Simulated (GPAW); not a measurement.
RbCl (Fm-3m), treated twice.

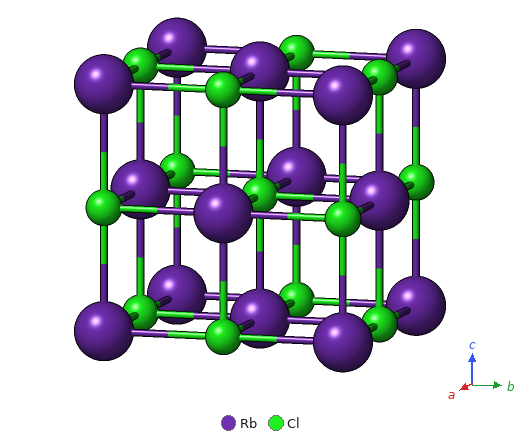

The structure (rubidium purple, chlorine green). Some periodic images of atoms are drawn too.

```
Rb Cl
1.0
     0.00000    3.28950    3.28950
     3.28950    0.00000    3.28950
     3.28950    3.28950    0.00000
Rb Cl
1 1
Direct
  0.00000 0.00000 0.00000
  0.50000 0.50000 0.50000
```

The cell and positions come from the Crystallography Open Database and are kept as given unless a step says otherwise.

The first (GPAW, G0W0 on PBE, PAW, 4×4×4 mesh, 491 bands, screening to 210 eV, Godby-Needs plasmon pole) moved the gap on the mesh from 5.01 eV to 7.74 eV.

What gap does the second give (GPAW, one-shot PBE0 on PBE, PAW, 4×4×4 mesh, static)?

7.05 eV, that is −0.69 eV from the first. A hybrid holds a fixed share of exchange, and no screening is computed.

Wall times in the study that this comes from, which may hold more runs than are used here (GPAW, RbCl, 2 atoms, cutoff 450 eV), all on 8 MPI ranks of Intel Xeon 6975P-C (Granite Rapids), shared host:

| run | level | k-mesh | bands | screening cutoff | frequencies | wall time |
| --- | --- | --- | --- | --- | --- | --- |
| SCF | PBE | 6×6×6 | – | – | – | 5.4 s |
| states at fixed density | PBE | 4×4×4 | 1068 | – | – | 8.7 s |
| G0W0 | PBE | 4×4×4 | 491 | 210 eV | plasmon pole | 4.3 min |
| hybrid levels | PBE0 on PBE | 4×4×4 | – | – | – | 3.4 s |

Each time is that of one step. Some steps read the files of earlier runs, which need not all be listed here.

[Paths, hosts, dates, memory and timing lines, banners, echoed tables and standing remarks are left out of the program output.]

[Logs are printed without paths, hosts, clocks, repeated set-up lines and the standing remarks that a program may print on its own settings, such as how far it seeks lower states.]

[Runs of the session that timed out or met a known fault of the program may be left out.]

[Hosts, paths, dates, database ids (printed as entryN), source tags and the programs' standing remarks are cut or masked in the printed files.]
